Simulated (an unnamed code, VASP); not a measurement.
# Cross-check of ZrSe2 between VASP and the unnamed code, part 2 of 2

Aim: how closely do two programs agree when they are given the same cell, functional and k mesh?  The cell comes out of the VASP series on this material, whose earlier steps may have relaxed, scaled or displaced it; both programs get it as it stands.

VASP 6.6.1 and the unnamed code.

So far. Step 3 (VASP: band structure, PBE, spin-orbit coupling): The run ends at a pressure of 0.70 GPa, with forces up to 0.0061 eV/Å.

## (4) Differences

Known differences besides the PAW data sets themselves: spin-orbit coupling enters by fully relativistic files in the unnamed code and inside the spheres in VASP; the data sets hold 44 valence electrons in the unnamed code (fully relativistic PAW (standard-fr) files) and 24 in VASP; the cutoff is 420 eV in the unnamed code and 400 eV in VASP. Total energies have different zeros and are not compared.

Compared:

```tsv
quantity	unnamed code	VASP	difference
pressure (GPa)	0.66	0.70	-0.03
gap over the path points (eV)	0.164	0.161	+0.003
```

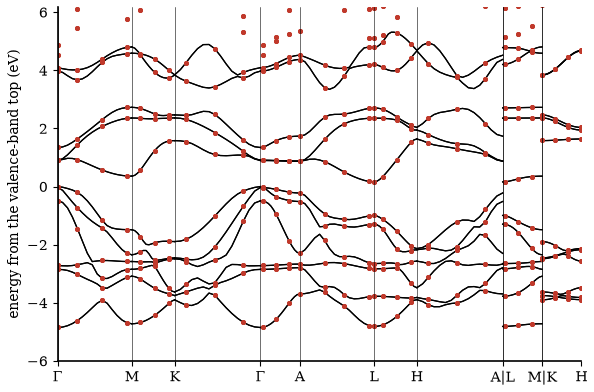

Bands from VASP (lines) and levels from the unnamed code (dots). Dots without a line are higher empty bands that the VASP plot leaves out.

Levels at points of the path, from each program's valence-band top (eV; 8 filled, then empty):

```tsv
k (reciprocal lattice)	unnamed code	VASP
0.000 0.000 0.000	-2.71 -2.71 -0.50 -0.50 -0.03 -0.03 0.00 0.00 0.90 0.90 0.91 0.91 1.35 1.35	-2.72 -2.72 -0.49 -0.49 -0.03 -0.03 0.00 0.00 0.90 0.90 0.91 0.91 1.34 1.34
0.133 0.000 0.000	-2.69 -2.69 -1.45 -1.45 -0.73 -0.73 -0.20 -0.20 0.93 0.93 1.44 1.44 1.64 1.64	-2.69 -2.69 -1.45 -1.45 -0.73 -0.73 -0.20 -0.20 0.93 0.93 1.44 1.44 1.64 1.64
0.300 0.000 0.000	-3.16 -3.16 -2.54 -2.54 -1.43 -1.43 -1.16 -1.16 0.57 0.57 2.07 2.07 2.31 2.31	-3.16 -3.16 -2.55 -2.55 -1.43 -1.43 -1.16 -1.16 0.57 0.57 2.07 2.07 2.30 2.30
0.467 0.000 0.000	-2.86 -2.86 -2.58 -2.58 -2.30 -2.30 -1.48 -1.48 0.37 0.37 2.35 2.35 2.72 2.72	-2.86 -2.86 -2.58 -2.58 -2.30 -2.30 -1.48 -1.48 0.36 0.36 2.35 2.35 2.72 2.72
0.467 0.067 0.000	-2.81 -2.81 -2.59 -2.59 -2.24 -2.24 -1.73 -1.73 0.57 0.57 2.35 2.35 2.69 2.69	-2.81 -2.81 -2.59 -2.59 -2.24 -2.24 -1.73 -1.73 0.57 0.57 2.35 2.35 2.69 2.69
0.411 0.178 0.000	-2.75 -2.75 -2.62 -2.62 -2.53 -2.53 -1.94 -1.94 1.24 1.24 2.34 2.34 2.50 2.50	-2.75 -2.75 -2.62 -2.62 -2.53 -2.53 -1.94 -1.94 1.24 1.24 2.33 2.33 2.50 2.50
0.356 0.289 0.000	-3.50 -3.50 -2.50 -2.50 -2.47 -2.47 -1.89 -1.89 1.57 1.57 2.35 2.35 2.46 2.46	-3.51 -3.51 -2.50 -2.50 -2.47 -2.47 -1.89 -1.89 1.57 1.57 2.35 2.35 2.46 2.46
0.289 0.289 0.000	-3.36 -3.36 -2.58 -2.58 -2.50 -2.50 -1.82 -1.82 1.55 1.55 2.31 2.31 2.45 2.45	-3.36 -3.36 -2.58 -2.58 -2.50 -2.50 -1.82 -1.82 1.54 1.54 2.31 2.31 2.45 2.45
0.178 0.178 0.000	-3.31 -3.31 -2.52 -2.52 -2.08 -2.08 -1.02 -1.02 1.10 1.10 1.86 1.86 2.49 2.49	-3.31 -3.31 -2.53 -2.53 -2.08 -2.08 -1.02 -1.02 1.10 1.10 1.86 1.86 2.48 2.48
0.067 0.067 0.000	-2.71 -2.71 -1.20 -1.20 -0.68 -0.68 -0.15 -0.15 1.09 1.09 1.22 1.22 1.61 1.61	-2.71 -2.71 -1.20 -1.20 -0.68 -0.68 -0.15 -0.15 1.08 1.08 1.21 1.21 1.60 1.60
```

At this near-relaxed geometry the largest component of a force difference is 19 meV/Å. Among the levels compared (up to four filled and three empty ones at each point), filled levels agree within 6 meV and empty ones within 5 meV. The unnamed code's pressure holds a Pulay correction of 0.02 GPa; VASP's holds none.

## (5) VASP: single point, PBE, spin-orbit coupling

With cell and atoms fixed, the geometry can't cause a difference; cores, projectors, grids and the points listed under the comparison can.

Input file INCAR:

```
SYSTEM = ZrSe2
PREC = Accurate
ENCUT = 400
EDIFF = 1E-08
NELM = 100
ISMEAR = 0
SIGMA = 0.02
LREAL = .FALSE.
ALGO = Normal
GGA = PE
LNONCOLLINEAR = .TRUE.
MAGMOM = 0 0 0 0 0 0 0 0 0
NBANDS = 36
GGA_COMPAT = .FALSE.
LASPH = .TRUE.
LSORBIT = .TRUE.
LMAXMIX = 4
LORBIT = 11
LWAVE = .FALSE.
LCHARG = .FALSE.
KPAR = 4
```

Input file POSCAR:

```
ZrSe2
1.0
    3.7980000000      0.0000000000      0.0000000000
   -1.8990000000      3.2891640000      0.0000000000
    0.0000000000      0.0000000000      6.1920000000
Zr Se
1 2
Direct
    0.0000000000      0.0000000000      0.0000000000
    0.3333330000      0.6666670000      0.2546983659
    0.6666670000      0.3333330000      0.7453016341
```

Input file KPOINTS:

```
Automatic mesh
0
Gamma
8 8 6
0 0 0
```

Input file KPOINTS_OPT:

```
points round the band edges
26
Reciprocal
  0.0000000000   0.0000000000   0.0000000000 1
  0.5000000000   0.0000000000   0.5000000000 1
 -0.0048357638   0.0024178819   0.0000000000 1
  0.0048357638  -0.0024178819   0.0000000000 1
  0.0000000000  -0.0041878937   0.0000000000 1
  0.0000000000   0.0041878937   0.0000000000 1
  0.0000000000   0.0000000000  -0.0078838993 1
  0.0000000000   0.0000000000   0.0078838993 1
 -0.0181341142   0.0090670571   0.0000000000 1
  0.0181341142  -0.0090670571   0.0000000000 1
  0.0000000000  -0.0157046013   0.0000000000 1
  0.0000000000   0.0157046013   0.0000000000 1
  0.0000000000   0.0000000000  -0.0295646222 1
  0.0000000000   0.0000000000   0.0295646222 1
  0.4951642362   0.0024178819   0.5000000000 1
  0.5048357638  -0.0024178819   0.5000000000 1
  0.5000000000  -0.0041878937   0.5000000000 1
  0.5000000000   0.0041878937   0.5000000000 1
  0.5000000000   0.0000000000   0.4921161007 1
  0.5000000000   0.0000000000   0.5078838993 1
  0.4818658858   0.0090670571   0.5000000000 1
  0.5181341142  -0.0090670571   0.5000000000 1
  0.5000000000  -0.0157046013   0.5000000000 1
  0.5000000000   0.0157046013   0.5000000000 1
  0.5000000000   0.0000000000   0.4704353778 1
  0.5000000000   0.0000000000   0.5295646222 1
```

Potentials, in the order of the species: Zr_sv and Se (PBE family, release 64).

Command:

```bash
> mpirun -np 4 vasp_ncl
```

Numbers of over 12 decimals in the logs are rounded to 6 here.

Output:

```text
[... set-up lines as in an earlier step ...]
 entering main loop
       N       E                     dE             d eps       ncg     rms          rms(c)
[... 12 cycles as in an earlier step ...]
DAV:  13    -0.196835077045E+02   -0.61572E-05   -0.77397E-06  4160   0.175E-02    0.562E-03
DAV:  14    -0.196835086561E+02   -0.95162E-06   -0.72360E-07  4668   0.486E-03    0.358E-03
DAV:  15    -0.196835088977E+02   -0.24164E-06   -0.50597E-07  4304   0.403E-03    0.531E-04
DAV:  16    -0.196835089051E+02   -0.73187E-08   -0.13135E-08  3920   0.755E-04
   1 F= -.19683509E+02 E0= -.19683509E+02  d E =-.102825E-10  mag=    -0.0000    -0.0000    -0.0000
 Start KPOINTS_OPT (optional k-point list driver)
k-point batch [1-26\26]
       N       E                     dE             ncg
DAV:   1    -0.136486226707E+04   -0.10507E+05     1936
DAV:   2    -0.560804899891E+04   -0.42432E+04     2300
DAV:   3    -0.593351102731E+04   -0.32546E+03     2700
DAV:   4    -0.595598677756E+04   -0.22476E+02     2840
[...]
DAV:   8    -0.595661580405E+04   -0.26167E-05     2668
DAV:   9    -0.595661580409E+04   -0.45238E-07     2348
DAV:  10    -0.595661580409E+04   -0.19709E-08     1716
```

OUTCAR, selected parts (step 5):

```text
  Total        0.1624228      0.1624228      0.6821025      0.0000000      0.0000000      0.0000000
  in kB        3.3642340      3.3642330     14.1282635      0.0000000      0.0000000      0.0000000
  external PRESSURE =       6.9522435 kB  Pullay stress =       0.0000000 kB

 POSITION                                       TOTAL-FORCE (eV/Angst)
 -----------------------------------------------------------------------------------
      0.00000      0.00000      0.00000         0.000000      0.000000      0.000000
     -0.00000      2.19278      1.57709         0.000000     -0.000000      0.006313
      1.89900      1.09639      4.61491        -0.000000      0.000000     -0.006313
 -----------------------------------------------------------------------------------
    total drift:                               -0.000000      0.000000      0.000000

  FREE ENERGIE OF THE ION-ELECTRON SYSTEM (eV)
  ---------------------------------------------------
  free  energy   TOTEN  =       -19.6835089051 eV

  energy  without entropy=      -19.6835089051  energy(sigma->0) =      -19.68350891

 magnetization (x)
# of ion       s       p       d       tot
------------------------------------------
    1       -0.000  -0.000   0.000  -0.000
    2        0.000  -0.000   0.000  -0.000
    3        0.000  -0.000   0.000  -0.000
--------------------------------------------------
tot         -0.000  -0.000   0.000  -0.000

 magnetization (y)
# of ion       s       p       d       tot
------------------------------------------
    1        0.000   0.000   0.000   0.000
    2       -0.000   0.000   0.000  -0.000
    3       -0.000   0.000   0.000  -0.000
--------------------------------------------------
tot         -0.000   0.000   0.000  -0.000

 magnetization (z)
# of ion       s       p       d       tot
------------------------------------------
    1        0.000   0.000   0.000   0.000
    2        0.000   0.000   0.000   0.000
    3        0.000   0.000   0.000   0.000
--------------------------------------------------
tot          0.000   0.000   0.000   0.000

[... 2 parts as in an earlier step ...]

[... 1 further part left out ...]
[key lines of the parts left out:]
E-fermi :   4.4977
```

The run ends at a pressure of 0.70 GPa, with forces up to 0.0063 eV/Å.

## (6) the unnamed code: single point, PBE, spin-orbit coupling

The same cell, functional, mesh and smearing now go to the unnamed code, which takes its cutoff from its data sets.

The cell comes out of the VASP series on this material, whose earlier steps may have relaxed, scaled or displaced it; both programs get it as it stands.

Input file input.yaml:

```yaml
crystal:
  lattice:
    - [3.798, 0.0, 0.0]
    - [-1.899, 3.289164, 0.0]
    - [0.0, 0.0, 6.192]
  atoms:
    - { symbol: Zr, position: [0.0, 0.0, 0.0] }
    - { symbol: Se, position: [0.333333, 0.666667, 0.2546983659] }
    - { symbol: Se, position: [0.666667, 0.333333, 0.7453016341] }
hamiltonian:
  xc: pbe
  pseudopotentials: { kind: paw_fr }
magnetization:
  noncollinear: true
  spin_orbit: true
kpoints:
  mp_grid: { grid: [8, 8, 6] }
scf:
  occupations: { method: gaussian, width: 0.02 }
  n_extra_bands: 8
output:
  forces: true
  stress: true
  eigenvalues: true
  write_density: true
  write_potential: true
  elf: true
  volumetric_format: npy
```

Command:

```bash
> dft run input.yaml --threads 2 --pin off --max-ram 4608MiB --backend cpu --events-out ev --progress --plain --runs-dir out
```

Output:

```text
[...]
Crystal: 3 atoms, lattice volume = 77.352 Å³
Basis set: ecut = 420 eV, 1521 PW (Γ), exchange–correlation on 54×54×90 points (8 copies of the dense FFT grid, shifted against one another)
Bands: 52, of which v1, the nominal top of the filled ones, is band 44 counted from 1 (43 counted from 0)
[...]
k-point 0: bands = [... 40 lower, 8.8496, 8.8496, 8.8808, 8.8808, 9.7814, 9.7814, 9.7918, 9.7918, ... 4 higher]
  k-point 1: bands = [... 40 lower, 8.5824, 8.5824, 8.8011, 8.8011, 9.7773, 9.7773, 9.7847, 9.7847, ... 4 higher]
  k-point 2: bands = [... 40 lower, 8.4172, 8.4172, 8.7069, 8.7069, 9.7643, 9.7643, 9.7699, 9.7699, ... 4 higher]
  k-point 49: bands = [... 40 lower, 6.6407, 6.6407, 7.0003, 7.0003, 10.2107, 10.2107, 10.9858, 10.9858, ... 4 higher]
[key lines of the parts left out:]
SCF converged after 11 iterations
Magnetization: |M| = 0.0000 μB,  M = (+0.0000, +0.0000, +0.0000) μB
Free energy (F): -15127.231581 eV
Fermi energy:    8.961338 eV
P = ⅓ Tr σ = 0.6607 GPa (6.607 kbar)
```

The job ended after 20 s (2 threads of AMD EPYC 7B13 (Zen 3), shared host; peak memory 0.77 GiB; 39 s of CPU time).

The run ends at a pressure of 0.66 GPa, with forces up to 0.013 eV/Å.

## (7) Differences

Compared:

```tsv
quantity	unnamed code	VASP	difference
pressure (GPa)	0.66	0.70	-0.03
gap on the k mesh (eV)	0.164	0.161	+0.003
```

At this near-relaxed geometry the largest component of a force difference is 20 meV/Å. The unnamed code's pressure holds a Pulay correction of 0.02 GPa; VASP's holds none.

## (8) Summary of results

```json
{"difference in gap over the path points (band structure, PBE, spin-orbit coupling)": "0.0032 eV", "r.m.s. force difference (band structure, PBE, spin-orbit coupling)": "9.1 meV/Å", "difference in gap on the k mesh (single point, PBE, spin-orbit coupling)": "0.0031 eV", "r.m.s. force difference (single point, PBE, spin-orbit coupling)": "9.2 meV/Å"}
```

The r.m.s. force difference is 9.2 meV/Å (single point, PBE, spin-orbit coupling), within the 12 meV/Å picked in this series as the mark of a large difference. 3 further runs on this material are not shown. How closely two codes agree says nothing of how well the functional describes the real material.

[Lines on the potential files, build, host, timing and source positions are cut from VASP's logs without a mark.]

[Logs are printed without paths, hosts, clocks, repeated set-up lines and the standing remarks that a program may print on its own settings, such as how far it seeks lower states.]

[Hosts, paths, dates, database ids (printed as entryN), source tags and the programs' standing remarks are cut or masked in the printed files.]
